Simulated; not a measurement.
# The substitutional impurity Ta_Hf in HfO2 (P2_1/c) at charge −1

How does the lattice of HfO2 (P2_1/c) respond to Ta_Hf at charge −1, and which states lie at the filling edge? The model is a cell of 96 host atoms with 1 Hf taken out and 1 Ta put in.

Main program and level: unnamed code; plane-wave PAW DFT, r2SCAN; relaxation and single points of a defect supercell at fixed charge in a uniform background.

**1. The structure**

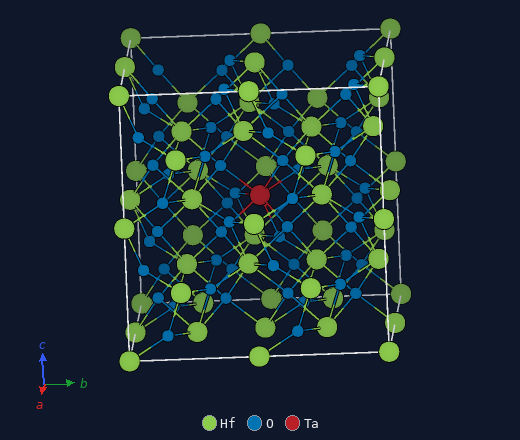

The cell as given, slightly off an axis (hafnium green, oxygen blue, tantalum red). Bonds to atoms that aren't drawn are left out. Some periodic images of atoms are drawn too.

The cell holds 96 atoms: 31 Hf, 64 O and 1 Ta. Cell: a = 10.229 Å, b = 10.363 Å, c = 10.593 Å, α = 90.0°, β = 99.5°, γ = 90.0°. It derives from HfO2 (space group P2_1/c). Nearest the centre at fractional (0.638, 0.521, 0.604): Ta88 at 0.00 Å, O93 at 2.04 Å, O22 at 2.05 Å, O68 at 2.14 Å, O84 at 2.14 Å, O91 at 2.16 Å, O53 at 2.24 Å, O90 at 2.25 Å. The cell carries charge −1.

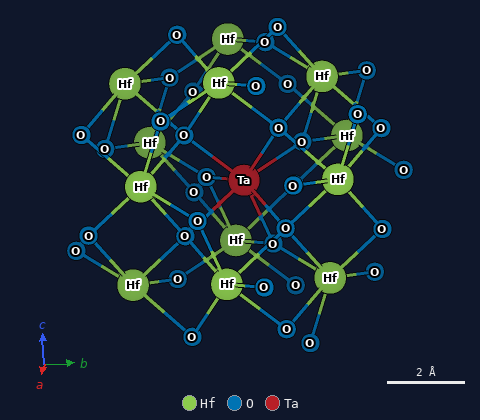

The atoms within 5 Å of the centre.

The host's dielectric constants go in as inputs: principal values (4.69, 5.07, 5.10) for the electrons alone, principal values (14.94, 18.84, 20.97) with the ions, from a response run on this crystal (DFPT, PBEsol) at that run's own cell.

The cell's shortest repeat is 10.2 Å.

Spin is on, and the cell's moment is fixed at 2 μB.

**2. Relaxation, r2SCAN**

Each atom starts 0.05 Å or so off its site in a random direction. Forces are taken at one point at (¼, ¼, ¼). The cell holds 1 electron more than the neutral one, with a uniform background that keeps it neutral on the whole. The moment is locked at 2 μB to get this spin state; other moments, where tried, are runs of their own.

qm1_M2.relax/input.yaml reads:

```yaml
crystal:
  lattice:
    - [5.1147261, 0.0, 0.00439019]
    - [0.0, 5.18131446, 0.0]
    - [-0.87521973, 0.0, 5.22383692]
  atoms:
    - { symbol: Hf, position: [0.27617736, 0.45817268, 0.70826145] }
    - { symbol: Hf, position: [0.72382264, 0.95817268, 0.79173855] }
    - { symbol: Hf, position: [0.72382264, 0.54182732, 0.29173855] }
    - { symbol: Hf, position: [0.27617736, 0.04182732, 0.20826145] }
    - { symbol: O, position: [0.44799702, 0.74237159, 0.97842199] }
    - { symbol: O, position: [0.55200298, 0.24237159, 0.52157801] }
    - { symbol: O, position: [0.55200298, 0.25762841, 0.02157801] }
    - { symbol: O, position: [0.44799702, 0.75762841, 0.47842199] }
    - { symbol: O, position: [0.06994267, 0.3334755, 0.34426316] }
    - { symbol: O, position: [0.93005733, 0.8334755, 0.15573684] }
    - { symbol: O, position: [0.93005733, 0.6665245, 0.65573684] }
    - { symbol: O, position: [0.06994267, 0.1665245, 0.84426316] }
  supercell: [2, 2, 2]
  defects: [{ substitution: { at: 87, symbol: Ta } }]
total_charge: -1
basis:
  ecutwfc: 500
  xc_grid: 2
hamiltonian:
  xc: r2scan
  pseudopotentials: { kind: paw, paw: { folder: soft_1 } }
kpoints:
  mp_grid: { grid: [1, 1, 1], shift: [0.25, 0.25, 0.25] }
magnetization:
  spin_polarized: true
  initial_magnetization: 2
  spin_locking: { lock_magnetization: hard }
scf:
  occupations: { method: fixed }
  max_iter: 100
output:
  forces: true
  charged_corrections:
    epsilon: [[5.04, 0.0, 0.14], [0.0, 5.07, 0.0], [0.14, 0.0, 4.75]]
    static_epsilon: [[20.65, 0.0, 1.35], [0.0, 18.84, 0.0], [1.35, 0.0, 15.26]]
relax:
  f_tol: 0.02
  max_steps: 80
  random_displacement: { amplitude: 0.05, seed: 5773 }
checkpoint:
  write: "../qm1_M2.relax.run"
  compress: false
  write_wavefunctions: true
  write_every: 100000
```

The run is started by

```bash
$ dft run input.yaml --threads 5 --pin off --max-ram 37683MiB --backend cuda --events-out ev --progress --plain --runs-dir out
```

Numbers of over 12 decimals in the logs are rounded to 6 here.

Output:

```text
[... repeated set-up lines and file paths are left out, and long positions are rounded to six places ...]
Warning: This run holds its total moment fixed (magnetization.spin_locking.lock_magnetization: hard) and mixes its density by anderson or broyden (scf.mixing.algorithm, typed or taken by auto). [...]
Engine: dft, x86_64-unknown-linux-gnu
Pseudopotentials: kind: paw
Pseudopotential: Hf, paw, valence charge 26, recommended cutoff 500 eV (meta_gga), soft_1/Hf.paw
Pseudopotential: O, paw, valence charge 6, recommended cutoff 500 eV (meta_gga), soft_1/O.paw
Pseudopotential: Ta, paw, valence charge 13, recommended cutoff 500 eV (meta_gga), soft_1/Ta.paw
Functional definition: r2SCAN
  parameter k0 = 0.174
  parameter k1 = 0.065
  parameter a1 = 4.9479
  exchange = r2scan_x(k0 = k0, k1 = k1, a1 = a1)
  correlation = r2scan_c
device memory: the entry about to start is reckoned to put 11.4 GiB on a device that reports 70.6 GiB free
GPU FFT provider: cuFFT
GPU libraries: cuBLAS 13.8.2, cuFFT 12.4.0, cuSOLVER 12.3.4
Crystal: 96 atoms, lattice volume = 1107.655 Å³
Basis set: ecut = 500 eV, 28081 PW (Γ), exchange–correlation on 150×160×160 points (8 copies of the dense FFT grid, shifted against one another)
Bands: 724, of which v1, the nominal top of the filled ones, is band 602 counted from 1 (601 counted from 0)
Symmetry: 1 space group operations
k-points: 1
Non-local potential: Hf, projectors of the file, l = 0: 3, l = 1: 2, l = 2: 2, l = 3: 3
Non-local potential: O, projectors of the file, l = 0: 2, l = 1: 2, l = 2: 1
Non-local potential: Ta, projectors of the file, l = 0: 3, l = 1: 2, l = 2: 2, l = 3: 1
PAW form: soft (Blöchl's): semilocal exchange-correlation on the pseudo side does not see the compensation charge
PAW frozen core: Hf, regenerated for the run's functional (the file was generated under x = pbe(κ = 0.804, μ = 0.219515), c = pbe(β = 0.066725))
PAW frozen core: O, regenerated for the run's functional (the file was generated under x = pbe(κ = 0.804, μ = 0.219515), c = pbe(β = 0.066725))
PAW frozen core: Ta, regenerated for the run's functional (the file was generated under x = pbe(κ = 0.804, μ = 0.219515), c = pbe(β = 0.066725))
PAW one-centre angular grid: Hf, 974 points (default); XC on 224 Gauss nodes
PAW one-centre angular grid: O, 302 points (default); XC on 160 Gauss nodes
PAW one-centre angular grid: Ta, 590 points (default); XC on 160 Gauss nodes
Initial density: superposition of atomic densities (chi_scale 0.1, normalization cell, long waves kept (reshape's long-wave potential 0.25 eV rms))
Starting moments: Σ|m| = 2 μB on 96 of 96 sites
Initial wavefunctions: pseudopotential atomic-orbital guess
GPU buffer pool allocated for 480000 grid points (all kernels)
GPU transforms: local potential: pruned to the plane-wave sphere, on 75×75×80; band sums: pruned to the plane-wave sphere, on 75×80×80
Functional: x = r2scan, c = r2scan; τ floored in thin density (d = 2e-4 eV/Å³)
SCF iter   1: F=—  HF=-534267.780383 eV  |F-HF|=—  |Δ(HF+E_count)|=         —  Δρ=4.42e-2 (↑4.30e-2 ↓4.42e-2)  dr2=8.12e1  dr2_τ=1.39e0  dr2_m=4.64e-2  M=2.000 μB ∫|m|=2.016 μB  β_m=1.20  ethr=3.10e-3  ⟨swp⟩=4.0  Hψ=3909  notcnv=0  defer=234
preconditioner: auto → Resta (q_TF=auto, 2.766 Å⁻¹)  ε∞=4.5  [insulator: Δε(μ)=0.086 eV  Ē_g=20.016 eV  n_scr=410 (ndim 8)  ℏωp=37.7 eV  f_vac=0.007  ε∞_Penn≈4.5]
spin=Collinear: Resta preconditioning applied to the charge; magnetization (m = ρ↑ − ρ↓) channel mixes plain (no charge-response kernel on spin).
SCF iter   2: F=—  HF=-534259.790000 eV  |F-HF|=—  |Δ(HF+E_count)|=    7.99e0  Δρ=3.02e-2 (↑3.01e-2 ↓3.02e-2)  dr2=3.72e1  dr2_τ=4.36e-1  dr2_m=6.14e-3  M=2.000 μB ∫|m|=2.082 μB  β_m=1.20  ethr=3.10e-3  ⟨swp⟩=2.0  Hψ=2438  notcnv=0  defer=233  κ⁻¹=1.0e0(r=1)
SCF iter   3: F=—  HF=-534258.972495 eV  |F-HF|=—  |Δ(HF+E_count)|=   8.18e-1  Δρ=1.99e-2 (↑1.99e-2 ↓1.29e-2)  dr2=1.48e1  dr2_τ=3.54e-1  dr2_m=6.01e-1  M=2.000 μB ∫|m|=2.323 μB  β_m=1.20  ethr=3.09e-3  ⟨swp⟩=5.0  Hψ=4260  notcnv=0  defer=238  κ⁻¹=9.4e-2(r=2)
SCF iter   4: F=—  HF=-534258.779396 eV  |F-HF|=—  |Δ(HF+E_count)|=   1.93e-1  Δρ=1.45e-2 (↑1.45e-2 ↓1.20e-2)  dr2=1.02e1  dr2_τ=1.10e-1  dr2_m=8.92e-2  M=2.000 μB ∫|m|=2.184 μB  β_m=1.20  ethr=1.23e-3  ⟨swp⟩=2.5  Hψ=4040  notcnv=0  defer=239  κ⁻¹=1.1e-2(r=3)
SCF iter   5: F=—  HF=-534257.828025 eV  |F-HF|=—  |Δ(HF+E_count)|=   9.51e-1  Δρ=8.55e-3 (↑8.55e-3 ↓5.62e-3)  dr2=2.40e0  dr2_τ=9.31e-2  dr2_m=2.13e-1  M=2.000 μB ∫|m|=2.172 μB  β_m=1.20  ethr=8.45e-4  ⟨swp⟩=3.5  Hψ=3246  notcnv=0  defer=239  κ⁻¹=3.8e-3(r=4)
SCF iter   6: F=—  HF=-534257.910919 eV  |F-HF|=—  |Δ(HF+E_count)|=   8.29e-2  Δρ=4.19e-3 (↑4.19e-3 ↓3.10e-3)  dr2=7.09e-1  dr2_τ=1.31e-2  dr2_m=1.54e-2  M=2.000 μB ∫|m|=2.129 μB  β_m=1.20  ethr=1.99e-4  ⟨swp⟩=2.5  Hψ=2625  notcnv=0  defer=240  κ⁻¹=2.1e-3(r=5)
SCF iter   7: F=—  HF=-534257.967523 eV  |F-HF|=—  |Δ(HF+E_count)|=   5.66e-2  Δρ=3.17e-3 (↑3.17e-3 ↓2.22e-3)  dr2=4.08e-1  dr2_τ=8.14e-3  dr2_m=1.57e-2  M=2.000 μB ∫|m|=2.128 μB  β_m=1.20  ethr=5.89e-5  ⟨swp⟩=2.5  Hψ=2625  notcnv=0  defer=240  κ⁻¹=1.3e-3(r=6)
SCF iter   8: F=—  HF=-534257.993185 eV  |F-HF|=—  |Δ(HF+E_count)|=   2.57e-2  Δρ=1.24e-3 (↑1.24e-3 ↓1.16e-3)  dr2=4.63e-2  dr2_τ=9.19e-4  dr2_m=1.83e-3  M=2.000 μB ∫|m|=2.123 μB  β_m=1.20  ethr=3.39e-5  ⟨swp⟩=3.0  Hψ=2625  notcnv=0  defer=240  κ⁻¹=3.6e-4(r=7)
SCF iter   9: F=—  HF=-534257.985140 eV  |F-HF|=—  |Δ(HF+E_count)|=   8.04e-3  Δρ=4.98e-4 (↑4.04e-4 ↓4.98e-4)  dr2=7.58e-3  dr2_τ=1.19e-4  dr2_m=2.08e-4  M=2.000 μB ∫|m|=2.123 μB  β_m=1.20  ethr=3.85e-6  ⟨swp⟩=2.0  Hψ=2424  notcnv=0  defer=240  κ⁻¹=9.6e-5(r=8)
SCF iter  10: F=—  HF=-534257.992070 eV  |F-HF|=—  |Δ(HF+E_count)|=   6.93e-3  Δρ=2.74e-4 (↑2.74e-4 ↓2.68e-4)  dr2=2.54e-3  dr2_τ=7.40e-5  dr2_m=6.15e-5  M=2.000 μB ∫|m|=2.123 μB  β_m=1.20  ethr=6.30e-7  ⟨swp⟩=3.0  Hψ=2541  notcnv=0  defer=240  κ⁻¹=2.7e-5(r=8)
SCF iter  11: F=—  HF=-534257.994856 eV  |F-HF|=—  |Δ(HF+E_count)|=   2.79e-3  Δρ=2.09e-4 (↑2.09e-4 ↓1.82e-4)  dr2=1.39e-3  dr2_τ=2.96e-5  dr2_m=1.67e-5  M=2.000 μB ∫|m|=2.123 μB  β_m=1.20  ethr=2.11e-7  ⟨swp⟩=2.5  Hψ=2537  notcnv=0  defer=240  κ⁻¹=7.9e-6(r=8)
SCF iter  12: F=—  HF=-534257.995944 eV  |F-HF|=—  |Δ(HF+E_count)|=   1.09e-3  Δρ=1.71e-4 (↑1.71e-4 ↓1.01e-4)  dr2=1.18e-3  dr2_τ=2.31e-5  dr2_m=6.25e-5  M=2.000 μB ∫|m|=2.123 μB  β_m=1.20  ethr=1.15e-7  ⟨swp⟩=2.5  Hψ=2422  notcnv=0  defer=240  κ⁻¹=3.5e-6(r=8)
[...]
relax step   4: F+E_penalty+E_count = -534260.24332953 eV  Δ(F+E_penalty+E_count) = -1.647e-2 eV  max|allowed force component| = 2.365e-1 eV/Å  Δτ_max = 0.0313 Å  (8 SCF iters, dr2 threshold 2.24e-5 eV, accepted)
relax step   5: F+E_penalty+E_count = -534260.25933161 eV  Δ(F+E_penalty+E_count) = -1.600e-2 eV  max|allowed force component| = 8.223e-2 eV/Å  Δτ_max = 0.0272 Å  (7 SCF iters, dr2 threshold 8.05e-6 eV, accepted)
relax step   6: F+E_penalty+E_count = -534260.26036497 eV  Δ(F+E_penalty+E_count) = -1.033e-3 eV  max|allowed force component| = 1.040e-1 eV/Å  Δτ_max = 0.0153 Å  (8 SCF iters, dr2 threshold 8.17e-7 eV, accepted)
relax step   7: F+E_penalty+E_count = -534260.26138324 eV  Δ(F+E_penalty+E_count) = -1.018e-3 eV  max|allowed force component| = 1.643e-2 eV/Å  Δτ_max = 0.0082 Å  (8 SCF iters, dr2 threshold 1.31e-6 eV, accepted)
iter 1 solved again at ethr=1.55e-11 eV; its pass at ethr=3.10e-3 eV (dr2=1.87e-7 eV) is discarded
SCF iter   1: F=—  HF=-534260.261383 eV  |F-HF|=—  |Δ(HF+E_count)|=         —  Δρ=3.18e-6 (↑3.18e-6 ↓3.15e-6)  dr2=1.87e-7  dr2_τ=3.46e-9  dr2_m=7.53e-10  M=2.000 μB ∫|m|=2.097 μB  β_m=1.20  ethr=1.55e-11  ⟨swp⟩=2.0  Hψ=4957  notcnv=0  defer=232
SCF iter   2: F=—  HF=-534260.261383 eV  |F-HF|=—  |Δ(HF+E_count)|=   7.37e-8  Δρ=2.52e-6 (↑2.51e-6 ↓2.52e-6)  dr2=1.21e-7  dr2_τ=1.95e-9  dr2_m=3.26e-11  M=2.000 μB ∫|m|=2.097 μB  β_m=1.20  ethr=1.55e-11  ⟨swp⟩=1.5  Hψ=1218  notcnv=0  defer=232  κ⁻¹=1.0e0(r=1)
SCF iter   3: F=-534260.261383 eV  HF=-534260.261383 eV  |F-HF|=4.54e-9  |Δ(HF+E_count)|=   9.03e-8  Δρ=7.92e-7 (↑7.92e-7 ↓7.60e-7)  dr2=2.39e-8  dr2_τ=9.40e-10  dr2_m=1.95e-10  M=2.000 μB ∫|m|=2.097 μB  ethr=8.31e-12  ⟨swp⟩=4.0  Hψ=4469  notcnv=0
SCF 8 converged in 3 iterations: F = -534260.261383 eV  dr2 = 2.39e-8
relax step   8: F+E_penalty+E_count = -534260.26138322 eV  Δ(F+E_penalty+E_count) = +1.467e-8 eV  max|allowed force component| = 1.656e-2 eV/Å  Δτ_max = 0.0000 Å  (3 SCF iters, accepted)
NSCF: frozen V_eff on 1 k-points
the band table was solved once a step of the walk had ended and its energy, with any forces and stress, was formed, with the checks that follow a solve (6123 applications of the Hamiltonian). They found nothing against the state; [...]
iter 1 solved again at ethr=2.00e-12 eV; its pass at ethr=3.10e-3 eV (dr2=2.41e-8 eV) is discarded
SCF iter   1: F=—  HF=-534260.261383 eV  |F-HF|=—  |Δ(HF+E_count)|=         —  Δρ=7.92e-7 (↑7.92e-7 ↓7.59e-7)  dr2=2.39e-8  dr2_τ=9.40e-10  dr2_m=1.95e-10  M=2.000 μB ∫|m|=2.097 μB  β_m=1.20  ethr=2.00e-12  ⟨swp⟩=2.0  Hψ=5222  notcnv=0
SCF iter   2: F=-534260.261383 eV  HF=-534260.261383 eV  |F-HF|=1.86e-9  |Δ(HF+E_count)|=   2.33e-9  Δρ=5.36e-7 (↑5.21e-7 ↓5.36e-7)  dr2=1.23e-8  dr2_τ=8.06e-11  dr2_m=1.71e-11  M=2.000 μB ∫|m|=2.097 μB  ethr=1.99e-12  ⟨swp⟩=3.0  Hψ=2727  notcnv=0
SCF 9 converged in 2 iterations: F = -534260.261383 eV  dr2 = 1.23e-8
NSCF: frozen V_eff on 1 k-points
the band table was solved once a step of the walk had ended and its energy, with any forces and stress, was formed, with the checks that follow a solve (4517 applications of the Hamiltonian). They found nothing against the state; [...]
SCF converged after 2 iterations
Stability not checked: this state was not tested for a lower state beside it, because the mixer in use, unlike msr1, does not test its closes by its own steps (another_mixer; see scf.mixing.algorithm and scf.lower_state_search)
Magnetization: 2.0000 μB (603.0000 up, 601.0000 down)
Absolute magnetization: 2.1106 μB (∫|ρ↑−ρ↓|, with the PAW one-centre terms)
Spin contamination: 0.0058 ħ² per cell (⟨S²⟩ above its minimum at these occupations)
Per-site moments (μB) at R_I (Å): [(0.000961953, 0.843344), (0.003958, 0.842456), (0.000506474, 0.839229), [... 93 left out ...]
Free energy (F): -534260.261383 eV
Harris-Foulkes:  -534260.261383 eV  (|F-HF|=1.86e-9)
Internal energy: -534260.261383 eV  (E = F + TS)
E sigma→0 (E₀):  -534260.261383 eV
Fermi energy:    16.603835 (↑ 16.603835, ↓ 12.436095) eV
--- Per-component energies (eV) ---
  E_band       = -2368.096945
  E_kinetic    = 23874.310164
  E_local      = -231989.882216  (includes V_loc(G=0)·N_el)
  E_nonlocal   = 5205.516205
  E_hartree    = 110169.946715
  E_xc         = -12696.037206
  E_vxc        = -15541.092592  (∫ρ·V_xc dr)
  E_paw        = -258319.264183  (= ΣΔE_a)
  E_vpaw       = -5117.073793  (= ΣTr[D̂ρ^β])
  E_aug_tail   = 0.020148  (compensation charges beyond the density's cutoff)
  E_vtau       = 860.208424  (kinetic-family band-sum trace: ∫τ·v_τ [+ j·A + Jᵃ·Aᵃ] dr)
  E_ewald      = -170512.038419
  E_core_change = 7.167408  (= ΣΔE_core)
  E_smearing   = -0.000000  (= −TS)
  E_closure    = 0.000000  (closes the sum)
  E_deformation_potential = -22.116407  (in the stress; not in F)
  Σ components = -534260.261383   (vs F -534260.261383, Δ=0.00e0)
--- Forces (eV/Å), atoms counted from 1 ---
  atom   1  Hf    -0.00108508    -0.00313981     0.00097542
  atom   2  Hf     0.00721568     0.00552682     0.00296811
  [... 19 atoms left out ...]
  atom  22  O     -0.00011682    -0.00152046    -0.00000615
  [... 30 atoms left out ...]
  atom  53  O     -0.00056433     0.00918742    -0.00203024
  [... 14 atoms left out ...]
  atom  68  O      0.00025754     0.01011623    -0.00559124
  [... 15 atoms left out ...]
  atom  84  O      0.00026110     0.01048721    -0.01543677
  atom  85  Hf    -0.00125655     0.00248208     0.00280254
  [... 2 atoms left out ...]
  atom  88  Ta     0.00772957    -0.01458074     0.01658402
  [... 1 atom left out ...]
  atom  90  O     -0.00788181    -0.00716389    -0.00201200
  atom  91  O     -0.01074471    -0.00968001     0.00272432
  [... 1 atom left out ...]
  atom  93  O     -0.00818573    -0.00026307    -0.00183518
  [... 3 atoms left out ...]
  max |Σ_I F_I| component: 1.50e-3 eV/Å
--- Charged-cell corrections in eV (Makov–Payne, q = -1.000 e, ε = [[20.650, 0.000, 1.350], [0.000, 18.840, 0.000], [1.350, 0.000, 15.260]]) ---
  F (periodic)     = -534260.261383  (uncorrected; the corrections below are reported, never added to it)
  E_corr1          = +0.108513  (monopole, q²α_M/2ε̄L, of the cell on which ε is isotropic)
  F Makov-Payne    = -534260.152870  (F + E_corr1; no measured alignment; for a localised charge, not one spread in a band: unchecked)
  no potential alignment in this run, which stands beside a crystal: run the host's input off dft write-host-input, and read the two finished runs by dft place-levels (neither reads a slab, a wire or a sheet, whose cell leaves a vacuum)
--- Band table (eV) ---
  k-point 0 ↑: bands = ["-54.8238", "-49.4811", "-49.4790", "-49.4763", [... 716 left out ...] "21.7447", "21.7709", "21.7854", "21.9216"]
  k-point 0 ↓: bands = ["-54.2244", "-49.4807", "-49.4786", "-49.4758", [... 716 left out ...] "21.7709", "21.7967", "21.8016", "21.9507"]
--- Relaxed structure (8 steps of the walk, 8 accepted, 0 SCFs on fresh bases) ---
  F+E_penalty+E_count = -534260.26138322 eV   max|allowed force component| = 1.656e-2 eV/Å
  atoms:
    - { symbol: Hf, position: [0.138438, 0.229567, 0.353923] }
    - { symbol: Hf, position: [0.364230, 0.479645, 0.397838] }
    [... 19 atoms left out ...]
    - { symbol: O, position: [0.467447, 0.416832, 0.578589] }
    [... 30 atoms left out ...]
    - { symbol: O, position: [0.723566, 0.369689, 0.488574] }
    [... 14 atoms left out ...]
    - { symbol: O, position: [0.722075, 0.374958, 0.742892] }
    [... 15 atoms left out ...]
    - { symbol: O, position: [0.537290, 0.584345, 0.424546] }
    - { symbol: Hf, position: [0.636014, 0.726236, 0.850995] }
    [... 2 atoms left out ...]
    - { symbol: Ta, position: [0.643415, 0.522508, 0.602484] }
    [... 1 atom left out ...]
    - { symbol: O, position: [0.780350, 0.623224, 0.759792] }
    - { symbol: O, position: [0.784068, 0.629128, 0.504735] }
    [... 1 atom left out ...]
    - { symbol: O, position: [0.533736, 0.669382, 0.672654] }
    [... 3 atoms left out ...]
```

Elapsed: 31 s, on 1 × NVIDIA H100 80GB HBM3 with 5 threads of AMD EPYC 7R13 (Zen 3), shared host; peak memory 4.3 GiB; 64 s of CPU time.

Step by step:

| step | energy less that of the first step (eV) | largest force component (eV/Å) |
| --- | --- | --- |
| 1 | 0.0000 | 2.5420 |
| 2 | -1.4891 | 1.0398 |
| 3 | -2.2308 | 0.3945 |
| 4 | -2.2473 | 0.2365 |
| 5 | -2.2633 | 0.0822 |
| 6 | -2.2643 | 0.1040 |
| 7 | -2.2653 | 0.0164 |
| 8 | -2.2653 | 0.0166 |

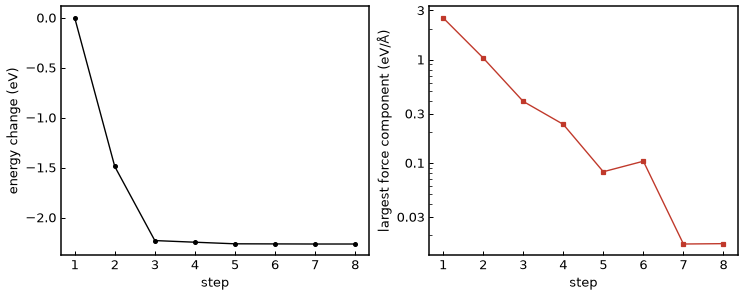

Energy and largest force along the relaxation.

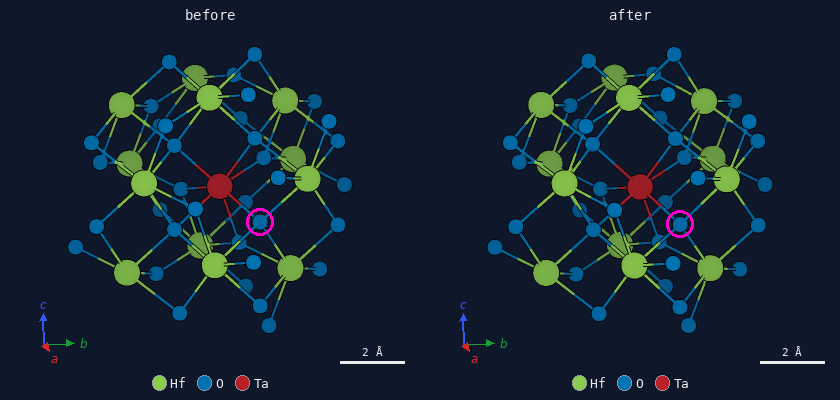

Before and after: the atoms that start within 5 Å of the centre. O91, which moves most, is ringed if it is among them.

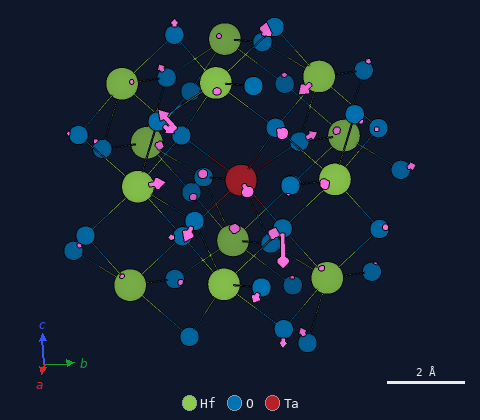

Displacements in the relaxation from the typed sites near the centre, exaggerated, the mean shift taken out; the longest in the cell stands for 0.11 Å.

The atoms that moved most (Å, from the sites as typed, ahead of the random displacement, the mean shift of all atoms taken out):

| atom | dx | dy | dz | length |
| --- | --- | --- | --- | --- |
| O91 | 0.093 | 0.002 | -0.058 | 0.110 |
| O68 | -0.026 | -0.041 | 0.043 | 0.065 |
| Ta88 | 0.058 | 0.016 | -0.012 | 0.061 |
| O90 | 0.046 | 0.020 | -0.006 | 0.051 |
| Hf63 | -0.026 | 0.038 | -0.001 | 0.046 |
| O70 | 0.032 | -0.017 | -0.028 | 0.045 |
| Hf85 | -0.015 | -0.030 | -0.028 | 0.044 |
| O96 | -0.027 | 0.006 | 0.026 | 0.038 |

The largest force component ends at 0.0166 eV/Å, within the tolerance of 0.02 eV/Å. The energy fell by 2.27 eV, counted from the randomly displaced start.

Neighbours of Ta88 at the end:

| atom | distance (Å) |
| --- | --- |
| O22 | 2.087 |
| O93 | 2.098 |
| O84 | 2.114 |
| O68 | 2.192 |
| O91 | 2.203 |
| O53 | 2.227 |
| O90 | 2.250 |
| Hf2 | 3.319 |
| Hf87 | 3.357 |
| Hf63 | 3.369 |

(Part 1 of 2 ends here.)

[Logs are printed without paths, hosts, clocks, repeated set-up lines and the standing remarks that a program may print on its own settings, such as how far it seeks lower states.]

[Hosts, paths, dates, database ids (printed as entryN), source tags and the programs' standing remarks are cut or masked in the printed files.]

[A defect's name tells the site on which it was built; relaxed atoms can leave that site.]

[For some hosts the program warned that the k-mesh of the response run may be too coarse for force constants and the static dielectric constant; such warnings are not shown here.]
